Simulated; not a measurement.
# Run report: Mn₂B, density-of-states calculation (part 1 of 3)

- system: Mn₂B (Fmm2, 6 atoms in the cell)
- method: DFT HISS, scalar-relativistic, plane waves, PAW, spin-polarised

The structure derives from an entry of the Crystallography Open Database. Figures and captions count atoms from 1; the log counts them from 0 in places.

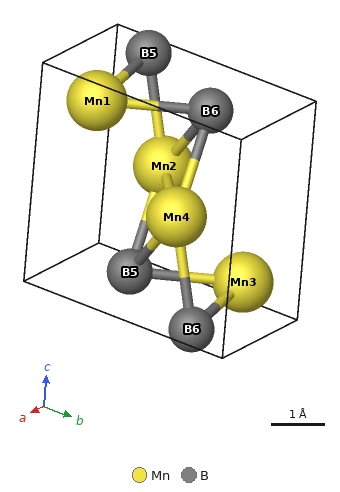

Figure 1. The structure as given in the input (ball-and-stick view of the cell of the calculation, seen slightly off an axis; atoms are numbered from 1 in the order of the input). An atom can appear more than once, as a periodic image.

Results in brief:

```tsv
quantity	value
outcome	converged
space group (tolerance 0.01 Å)	Fmm2 (42)
electrons treated	66
free energy	−15905.0539 eV
Fermi energy	18.268 eV
gap on the k-point mesh	none (metallic)
net moment of the cell	−0.03 μB
integrated absolute moment	10.19 μB
pressure	13.04 GPa
largest force (length of the vector)	0.452 eV/Å
hardware	4 threads of Arm Neoverse N1, 24 GiB of memory available, shared host
wall time	8.4 min (CPU time 31 min)
peak memory	3.4 GiB
```

The program warns: the state was not tested for a lower one; the exchange loop's threshold is looser than advised for the stress; the SCF threshold is looser than advised for the printed stress. The cell is under a pressure of 13.0 GPa at this level, so it is not at its equilibrium volume.

The input:
```yaml
crystal:
  lattice:
    - [-2.5782316803, 2.5782316803, 2.1166606073]
    - [2.5782316803, -2.5782316803, 2.1166606073]
    - [2.5544041194, 2.5544041194, -2.1166606073]
  atoms:
    - { symbol: Mn, position: [0.662314064, 0.162314064, 0.8246281281], spin: 3.5 }
    - { symbol: Mn, position: [0.1602395693, 0.3391869129, 0.4994264822], spin: -3.5 }
    - { symbol: Mn, position: [0.3373027695, 0.8373027695, 0.174605539], spin: -3.5 }
    - { symbol: Mn, position: [0.8391869129, 0.6602395693, 0.4994264822], spin: -3.5 }
    - { symbol: B, position: [0.2504783421, 0.2504783421, 0.0009566842] }
    - { symbol: B, position: [0.7504783421, 0.7504783421, 0.0009566842] }
basis:
  ecutwfc: 420
  ecutrho_ratio: 4
kpoints:
  mp_grid: { grid: [6, 6, 6] }
hamiltonian:
  xc: hiss
scf:
  occupations: { method: gaussian, width: 0.05 }
  n_extra_bands: 19
  exx: { singularity: none }
output:
  forces: true
  stress: true
  eigenvalues: true
  populations: true
  dos: { projected: true, de: 0.02 }
  write_density: true
  write_potential: true
  elf: true
  volumetric_format: npy
magnetization:
  spin_polarized: true
```

Run as:
```bash
dft run input.yaml --threads 4 --pin off --max-ram 8192MiB --backend cpu --events-out ev --progress --plain --runs-dir out
```

Output:
```
Warning: output.stress: scf.convergence.dr2_threshold = 1e-7 eV (the SCF's general default) is looser than the 6e-10 eV advised for a printed stress (1e-10 eV for each atom of the cell: 6). What an SCF threshold leaves in a stress goes as its square root, and in the free energy as the threshold itself, and one threshold admits the most on a small cell: of the crystals measured, under no hybrid functional and no lock of the moments, on runs that ended without the residual-converged pass, on stresses that held no estimate of that error, the worst erred by over 100 MPa in a component at 1e-7 eV an atom and by under 5 at 1e-10. Set scf.convergence.dr2_threshold to 6e-10 eV or tighter. The threshold is an SCF's pass mark: one that does not reach it within its budget of iterations ends unconverged, or closes short of it on a stop that the run arms, and scf.convergence.dr2_threshold's page says what that costs each kind of run
Warning: output.stress: scf.exx.energy_threshold = 1e-6 eV is looser than the 6e-8 eV advised for a stress under a hybrid functional (1e-8 eV for each atom of the cell: 6). Every SCF of the exchange loop can meet its threshold on dr2 while the loop round them stops early: no threshold on dr2 bounds what that leaves in the stress. Set scf.exx.energy_threshold to 6e-8 eV or tighter. The threshold is the loop's pass mark: a loop that does not reach it within its budget of cycles ends unconverged, and scf.exx.energy_threshold's page has the law
scf.n_extra_bands = 19 over 33 filled bands (N_el = 66.0): the run solves 52 bands
Engine: dft, aarch64-unknown-linux-gnu
Pseudopotentials: kind: paw
Pseudopotential: Mn, paw, valence charge 15, recommended cutoff 420 eV (normal), Mn.paw
Pseudopotential: B, paw, valence charge 3, recommended cutoff 420 eV (normal), B.paw
Functional definition: HISS
  parameter a = 0.6
  parameter omega_sr = 0.84/bohr
  parameter omega_lr = 0.20/bohr
  exchange = wpbe_x - a*(pbe_x_sr(omega_lr) - pbe_x_sr(omega_sr)) + a*(exact_x_sr(omega_lr) - exact_x_sr(omega_sr))
  correlation = pbe_c
Crystal: 6 atoms, lattice volume = 55.760 Å³
Basis set: ecut = 420 eV, 1055 PW (Γ), exchange–correlation on 60×60×60 points (8 copies of the dense FFT grid, shifted against one another)
Bands: 52, of which v1, the nominal top of the filled ones, is band 33 counted from 1 (32 counted from 0)
Symmetry: 4 space group operations
Space group: Fmm2 (ITA 42), of the structure as read, at distance tolerance 3.8e-5 Å
Magnetic group: BNS 42.219 (UNI 317), of the structure as read, at distance tolerance 3.8e-5 Å
k-points: 46 of 216 (time reversal used)
Non-local potential: Mn, projectors of the file, l = 0: 3, l = 1: 2, l = 2: 3, l = 3: 1
Non-local potential: B, projectors of the file, l = 0: 2, l = 1: 2, l = 2: 1
PAW form: soft (Blöchl's): semilocal exchange-correlation on the pseudo side does not see the compensation charge
PAW frozen core: Mn, regenerated for the run's functional, and the local potential with it (the file was generated under x = pbe(κ = 0.804, μ = 0.2195149727645171), c = pbe(β = 0.06672455060314922))
PAW frozen core: B, regenerated for the run's functional, and the local potential with it (the file was generated under x = pbe(κ = 0.804, μ = 0.2195149727645171), c = pbe(β = 0.06672455060314922))
PAW one-centre angular grid: Mn, 590 points (default); XC on 64 Gauss nodes
PAW one-centre angular grid: B, 110 points (default); XC on 64 Gauss nodes
Initial density: superposition of atomic densities (chi_scale 0.1, normalization cell)
Starting moments: Σ|m| = 14 μB on 4 of 6 sites
Initial wavefunctions: pseudopotential atomic-orbital guess
Functional: x = wpbeh, c = pbe(β = 0.06672455060314922), warm-up for x = wpbeh + 0.6 (exact − pbe) at middle range (ω = 1.5873699446856468 to 0.37794522492515403 Å⁻¹), c = pbe(β = 0.06672455060314922)
iter 1 solved again at ethr=1.30e-2 eV; its pass at ethr=1.00e-1 eV (dr2=8.57e0 eV) is discarded
SCF iter   1: F=—  HF=-15911.788940 eV  |F-HF|=—  |Δ(HF+E_count)|=         —  Δρ=1.42e-1 (↑1.19e-1 ↓1.42e-1)  dr2=8.49e0  dr2_m=6.78e0  M=-3.883 μB ∫|m|=9.011 μB  β_m=0.30  ethr=1.30e-2  ⟨swp⟩=2.0  Hψ=23651  notcnv=0
preconditioner: auto → Kerker (q_TF=auto, 2.806 Å⁻¹)  [metal: Δε(μ)=0.004 eV  Ē_g=9.838 eV  σ=0.050 eV  W_gap=0.04  n_scr=16 (ndim 8)  ℏωp=29.0 eV  f_vac=0.000  D(μ)=5.20/eV (n_scr^D=70)]
spin=Collinear: Kerker preconditioning applied to the charge; magnetization (m = ρ↑ − ρ↓) channel mixes plain (no charge-response kernel on spin).
SCF iter   2: F=—  HF=-15911.296695 eV  |F-HF|=—  |Δ(HF+E_count)|=   4.92e-1  Δρ=1.20e-1 (↑6.75e-2 ↓1.20e-1)  dr2=2.35e0  dr2_m=4.35e0  M=-3.379 μB ∫|m|=8.498 μB  β_m=0.30  ethr=1.29e-2  ⟨swp⟩=2.3  Hψ=9612  notcnv=0
SCF iter   3: F=—  HF=-15911.642991 eV  |F-HF|=—  |Δ(HF+E_count)|=   3.46e-1  Δρ=8.72e-2 (↑8.72e-2 ↓5.15e-2)  dr2=2.36e0  dr2_m=2.16e0  M=-3.290 μB ∫|m|=8.449 μB  β_m=0.30  ethr=3.56e-3  ⟨swp⟩=2.9  Hψ=10342  notcnv=0  defer=4
iter 4 solved again at ethr=2.03e-4 eV; its pass at ethr=3.56e-3 eV (dr2=1.34e-1 eV) is discarded
SCF iter   4: F=—  HF=-15911.800266 eV  |F-HF|=—  |Δ(HF+E_count)|=   1.57e-1  Δρ=6.72e-2 (↑6.25e-2 ↓6.72e-2)  dr2=1.31e-1  dr2_m=2.11e0  M=-2.652 μB ∫|m|=7.770 μB  β_m=0.30  ethr=2.03e-4  ⟨swp⟩=3.5  Hψ=19948  notcnv=0  defer=31
SCF iter   5: F=—  HF=-15912.037882 eV  |F-HF|=—  |Δ(HF+E_count)|=   2.38e-1  Δρ=5.67e-2 (↑5.56e-2 ↓5.67e-2)  dr2=1.70e-1  dr2_m=1.57e0  M=-2.392 μB ∫|m|=7.385 μB  β_m=0.30  ethr=1.98e-4  ⟨swp⟩=3.4  Hψ=11261  notcnv=0  defer=17
SCF iter   6: F=—  HF=-15912.227484 eV  |F-HF|=—  |Δ(HF+E_count)|=   1.90e-1  Δρ=5.29e-2 (↑5.29e-2 ↓4.62e-2)  dr2=5.45e-2  dr2_m=1.25e0  M=-2.072 μB ∫|m|=7.015 μB  β_m=0.30  ethr=1.98e-4  ⟨swp⟩=3.1  Hψ=10945  notcnv=0  defer=7
SCF iter   7: F=—  HF=-15912.356236 eV  |F-HF|=—  |Δ(HF+E_count)|=   1.29e-1  Δρ=4.61e-2 (↑4.22e-2 ↓4.61e-2)  dr2=2.70e-2  dr2_m=9.92e-1  M=-1.860 μB ∫|m|=6.664 μB  β_m=0.30  ethr=8.26e-5  ⟨swp⟩=2.8  Hψ=9968  notcnv=0  defer=10
SCF iter   8: F=—  HF=-15912.454862 eV  |F-HF|=—  |Δ(HF+E_count)|=   9.86e-2  Δρ=4.05e-2 (↑3.92e-2 ↓4.05e-2)  dr2=2.20e-3  dr2_m=8.11e-1  M=-1.603 μB ∫|m|=6.352 μB  β_m=0.30  ethr=4.08e-5  ⟨swp⟩=2.8  Hψ=10478  notcnv=0  defer=8
SCF iter   9: F=—  HF=-15912.540030 eV  |F-HF|=—  |Δ(HF+E_count)|=   8.52e-2  Δρ=3.85e-2 (↑3.59e-2 ↓3.85e-2)  dr2=4.07e-3  dr2_m=7.08e-1  M=-1.333 μB ∫|m|=6.035 μB  β_m=0.30  ethr=3.33e-6  ⟨swp⟩=3.9  Hψ=11765  notcnv=0  defer=6
SCF iter  10: F=—  HF=-15912.616066 eV  |F-HF|=—  |Δ(HF+E_count)|=   7.60e-2  Δρ=3.56e-2 (↑3.56e-2 ↓2.93e-2)  dr2=3.02e-2  dr2_m=5.37e-1  M=-1.150 μB ∫|m|=5.813 μB  β_m=0.30  ethr=3.33e-6  ⟨swp⟩=3.5  Hψ=13336  notcnv=0  defer=2
SCF iter  11: F=—  HF=-15912.669356 eV  |F-HF|=—  |Δ(HF+E_count)|=   5.33e-2  Δρ=3.15e-2 (↑2.77e-2 ↓3.15e-2)  dr2=9.42e-3  dr2_m=4.48e-1  M=-1.002 μB ∫|m|=5.561 μB  β_m=0.30  ethr=3.33e-6  ⟨swp⟩=3.5  Hψ=12807  notcnv=0  defer=3
SCF iter  12: F=—  HF=-15912.714102 eV  |F-HF|=—  |Δ(HF+E_count)|=   4.47e-2  Δρ=2.83e-2 (↑2.42e-2 ↓2.83e-2)  dr2=1.07e-2  dr2_m=3.50e-1  M=-0.884 μB ∫|m|=5.365 μB  β_m=0.30  ethr=3.33e-6  ⟨swp⟩=3.4  Hψ=8858  notcnv=0  defer=6
Mixer restart at iter 12: flushing history
spin-set hold released at iteration 12 (site moments contracting): the magnetisation degrees of freedom join the quasi-Newton model from the next iteration; the mixer history was flushed
SCF iter  13: F=—  HF=-15912.748954 eV  |F-HF|=—  |Δ(HF+E_count)|=   3.49e-2  Δρ=2.40e-2 (↑2.40e-2 ↓2.22e-2)  dr2=1.08e-2  dr2_m=2.70e-1  M=-0.773 μB ∫|m|=5.205 μB  β_m=0.65  ethr=3.33e-6  ⟨swp⟩=3.3  Hψ=10853  notcnv=0  defer=1
SCF iter  14: F=—  HF=-15912.948463 eV  |F-HF|=—  |Δ(HF+E_count)|=   2.00e-1  Δρ=4.58e-2 (↑2.07e-2 ↓4.58e-2)  dr2=2.55e0  dr2_m=1.36e-1  M=-0.542 μB ∫|m|=4.585 μB  β_m=0.12  ethr=3.33e-6  ⟨swp⟩=4.2  Hψ=15928  notcnv=0  defer=1  recentre
SCF iter  15: F=—  HF=-15912.794990 eV  |F-HF|=—  |Δ(HF+E_count)|=   1.53e-1  Δρ=1.87e-2 (↑1.81e-2 ↓1.87e-2)  dr2=2.66e-3  dr2_m=1.72e-1  M=-0.630 μB ∫|m|=4.936 μB  β_m=0.31  ethr=3.33e-6  ⟨swp⟩=4.1  Hψ=15311  notcnv=0  defer=1
SCF iter  16: F=—  HF=-15912.867012 eV  |F-HF|=—  |Δ(HF+E_count)|=   7.20e-2  Δρ=6.15e-3 (↑6.15e-3 ↓5.54e-3)  dr2=2.05e-2  dr2_m=1.28e-2  M=-0.323 μB ∫|m|=4.233 μB  β_m=0.41  ethr=3.33e-6  ⟨swp⟩=4.2  Hψ=15471  notcnv=0  defer=1
SCF iter  17: F=—  HF=-15912.869442 eV  |F-HF|=—  |Δ(HF+E_count)|=   2.43e-3  Δρ=5.66e-3 (↑5.66e-3 ↓5.34e-3)  dr2=7.91e-3  dr2_m=1.36e-2  M=-0.241 μB ∫|m|=4.042 μB  β_m=0.70  ethr=3.33e-6  ⟨swp⟩=3.5  Hψ=11458  notcnv=0
SCF iter  18: F=—  HF=-15912.872735 eV  |F-HF|=—  |Δ(HF+E_count)|=   3.29e-3  Δρ=4.30e-3 (↑2.82e-3 ↓4.30e-3)  dr2=2.38e-3  dr2_m=6.33e-3  M=-0.276 μB ∫|m|=4.040 μB  β_m=0.85  ethr=3.33e-6  ⟨swp⟩=2.1  Hψ=7901  notcnv=0
SCF iter  19: F=—  HF=-15912.877520 eV  |F-HF|=—  |Δ(HF+E_count)|=   4.78e-3  Δρ=1.83e-3 (↑1.83e-3 ↓1.69e-3)  dr2=2.97e-4  dr2_m=1.49e-3  M=-0.254 μB ∫|m|=3.880 μB  β_m=0.93  ethr=3.33e-6  ⟨swp⟩=3.1  Hψ=11243  notcnv=0  defer=1
SCF iter  20: F=—  HF=-15912.879279 eV  |F-HF|=—  |Δ(HF+E_count)|=   1.76e-3  Δρ=1.45e-3 (↑1.45e-3 ↓1.37e-3)  dr2=1.18e-3  dr2_m=6.62e-4  M=-0.224 μB ∫|m|=3.781 μB  β_m=0.96  ethr=4.50e-7  ⟨swp⟩=4.0  Hψ=13328  notcnv=0
SCF iter  21: F=—  HF=-15912.880225 eV  |F-HF|=—  |Δ(HF+E_count)|=   9.47e-4  Δρ=1.73e-3 (↑1.73e-3 ↓1.08e-3)  dr2=1.45e-3  dr2_m=6.11e-4  M=-0.180 μB ∫|m|=3.700 μB  β_m=0.98  ethr=4.50e-7  ⟨swp⟩=4.1  Hψ=13829  notcnv=0
SCF iter  22: F=—  HF=-15912.880899 eV  |F-HF|=—  |Δ(HF+E_count)|=   6.73e-4  Δρ=2.28e-3 (↑2.28e-3 ↓9.15e-4)  dr2=5.36e-3  dr2_m=3.53e-4  M=-0.126 μB ∫|m|=3.658 μB  β_m=0.52  ethr=4.50e-7  ⟨swp⟩=4.0  Hψ=12131  notcnv=0  defer=1  recentre
SCF iter  23: F=—  HF=-15912.880608 eV  |F-HF|=—  |Δ(HF+E_count)|=   2.91e-4  Δρ=6.63e-4 (↑6.63e-4 ↓6.60e-4)  dr2=3.75e-4  dr2_m=1.46e-4  M=-0.134 μB ∫|m|=3.690 μB  β_m=0.81  ethr=4.50e-7  ⟨swp⟩=3.1  Hψ=8965  notcnv=0  defer=1
SCF iter  24: F=—  HF=-15912.880887 eV  |F-HF|=—  |Δ(HF+E_count)|=   2.79e-4  Δρ=2.48e-4 (↑1.52e-4 ↓2.48e-4)  dr2=4.66e-5  dr2_m=1.17e-5  M=-0.081 μB ∫|m|=3.681 μB  β_m=0.90  ethr=4.50e-7  ⟨swp⟩=4.0  Hψ=10885  notcnv=0
SCF iter  25: F=—  HF=-15912.880901 eV  |F-HF|=—  |Δ(HF+E_count)|=   1.44e-5  Δρ=1.41e-4 (↑7.58e-5 ↓1.41e-4)  dr2=2.18e-5  dr2_m=2.23e-6  M=-0.074 μB ∫|m|=3.681 μB  β_m=0.95  ethr=7.06e-8  ⟨swp⟩=2.5  Hψ=7930  notcnv=0
SCF iter  26: F=—  HF=-15912.880909 eV  |F-HF|=—  |Δ(HF+E_count)|=   8.09e-6  Δρ=1.60e-4 (↑1.60e-4 ↓1.13e-4)  dr2=4.14e-5  dr2_m=1.23e-6  M=-0.067 μB ∫|m|=3.679 μB  β_m=0.80  ethr=3.31e-8  ⟨swp⟩=3.2  Hψ=8918  notcnv=0  defer=1
SCF iter  27: F=—  HF=-15912.880909 eV  |F-HF|=—  |Δ(HF+E_count)|=   1.95e-7  Δρ=9.61e-5 (↑9.61e-5 ↓7.47e-5)  dr2=1.25e-5  dr2_m=1.06e-6  M=-0.066 μB ∫|m|=3.679 μB  β_m=0.90  ethr=3.31e-8  ⟨swp⟩=2.0  Hψ=7839  notcnv=0
SCF iter  28: F=—  HF=-15912.880910 eV  |F-HF|=—  |Δ(HF+E_count)|=   1.13e-6  Δρ=5.40e-5 (↑4.11e-5 ↓5.40e-5)  dr2=9.41e-7  dr2_m=8.54e-7  M=-0.064 μB ∫|m|=3.677 μB  β_m=0.91  ethr=1.89e-8  ⟨swp⟩=2.5  Hψ=8016  notcnv=0
SCF iter  29: F=—  HF=-15912.880913 eV  |F-HF|=—  |Δ(HF+E_count)|=   2.76e-6  Δρ=8.27e-5 (↑7.43e-5 ↓8.27e-5)  dr2=1.50e-5  dr2_m=2.55e-7  M=-0.059 μB ∫|m|=3.673 μB  β_m=0.91  ethr=1.43e-9  ⟨swp⟩=4.0  Hψ=12924  notcnv=0
SCF iter  30: F=—  HF=-15912.880916 eV  |F-HF|=—  |Δ(HF+E_count)|=   2.43e-6  Δρ=1.71e-4 (↑1.09e-4 ↓1.71e-4)  dr2=4.66e-5  dr2_m=5.90e-7  M=-0.055 μB ∫|m|=3.671 μB  β_m=0.59  ethr=1.43e-9  ⟨swp⟩=4.0  Hψ=11656  notcnv=0  recentre
SCF iter  31: F=—  HF=-15912.880914 eV  |F-HF|=—  |Δ(HF+E_count)|=   2.06e-6  Δρ=3.01e-5 (↑3.01e-5 ↓1.91e-5)  dr2=1.27e-6  dr2_m=4.40e-8  M=-0.054 μB ∫|m|=3.668 μB  β_m=0.55  ethr=1.43e-9  ⟨swp⟩=4.0  Hψ=11014  notcnv=0
SCF iter  32: F=—  HF=-15912.880914 eV  |F-HF|=—  |Δ(HF+E_count)|=   6.26e-8  Δρ=1.71e-5 (↑1.71e-5 ↓1.68e-5)  dr2=7.01e-7  dr2_m=1.55e-8  M=-0.053 μB ∫|m|=3.666 μB  β_m=0.78  ethr=1.43e-9  ⟨swp⟩=2.5  Hψ=7970  notcnv=0
SCF iter  33: F=—  HF=-15912.880914 eV  |F-HF|=—  |Δ(HF+E_count)|=   2.49e-8  Δρ=5.88e-6 (↑5.88e-6 ↓4.80e-6)  dr2=5.62e-8  dr2_m=2.75e-9  M=-0.053 μB ∫|m|=3.667 μB  β_m=0.83  ethr=1.06e-9  ⟨swp⟩=2.0  Hψ=7838  notcnv=0
SCF iter  34: F=—  HF=-15912.880914 eV  |F-HF|=—  |Δ(HF+E_count)|=   8.85e-9  Δρ=2.14e-6 (↑2.06e-6 ↓2.14e-6)  dr2=1.01e-8  dr2_m=2.82e-10  M=-0.054 μB ∫|m|=3.667 μB  β_m=0.84  ethr=8.51e-11  ⟨swp⟩=3.2  Hψ=8920  notcnv=0
SCF iter  35: F=-15912.880914 eV  HF=-15912.880914 eV  |F-HF|=2.73e-11  |Δ(HF+E_count)|=  7.24e-10  Δρ=3.75e-7 (↑3.75e-7 ↓2.88e-7)  dr2=7.37e-11  dr2_m=4.05e-11  M=-0.054 μB ∫|m|=3.667 μB  ethr=1.52e-11  ⟨swp⟩=3.2  Hψ=8417  notcnv=0
SCF 1 converged in 35 iterations: F = -15912.880914 eV  dr2 = 7.37e-11
  greatest PAW one-centre occupation: 1.000 electrons in one spin orbital (limit 2), on the Mn atom at site 0 (counted from 0), in its partial waves of l = 0
Initial density: handed on by an earlier stage of this run
Starting moments: Σ|m| = 14 μB on 4 of 6 sites; this step starts from the density that it was given
Initial wavefunctions: those handed on with the density
Functional: x = wpbeh + 0.6 (exact − pbe) at middle range (ω = 1.5873699446856468 to 0.37794522492515403 Å⁻¹), c = pbe(β = 0.06672455060314922)
Exchange kernel: α = 0.0000 at short range, 0.6000 at middle range (ω = 1.5874, 0.3779 Å⁻¹), several ranges, finite q→0 limit: no correction, no radius, q-mesh 6×6×6, nearest image of the exchange supercell L = 25.12 Å, pair-density grid 18×18×18, without the augmentation charges, whose exchange is taken in its separable form by FFT convolution over the k-point mesh (sized by the pseudopotential files, 24×25×25 at the most), smooth part of the exact exchange by density-matrix convolution
Frozen-core exchange: fock
iter 1 solved again at ethr=5.69e-4 eV; its pass at ethr=1.00e-1 eV (dr2=3.76e-1 eV) is discarded
```
